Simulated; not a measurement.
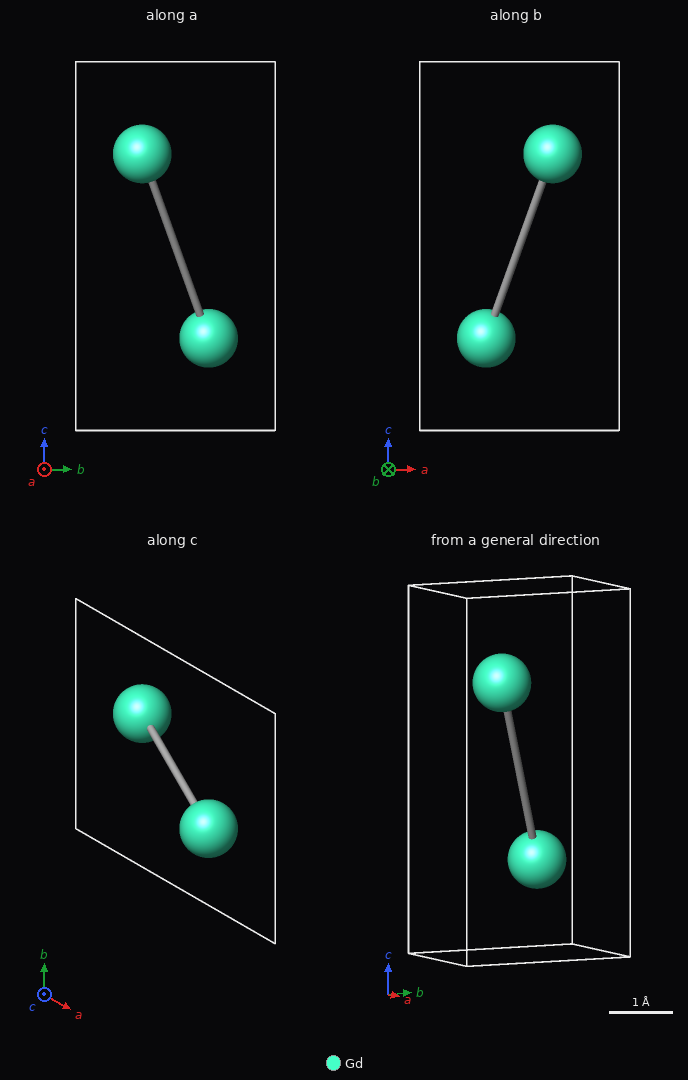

We look at a ball-and-stick model of the crystal along the a axis, along the b axis, along the c axis and from a general direction. The conventional unit cell is drawn as a box.

### How many atoms belong to the cell?

2 (gadolinium), counting shared atoms by their share.

### What lattice type does the structure have?

Primitive hexagonal.

### Which space group describes the structure?

P6_3/mmc (No. 194), with Gd on 2c.

### Which known structure type is this?

Hexagonal close-packed (Mg type).

### What kind of network do the bonds form?

The bonds build a three-dimensional framework.

Source of the structure: a structure as deposited in the Crystallography Open Database. Earlier steps of the study may have refined or changed the cell and positions. An electronic-structure calculation with the program was run on it.
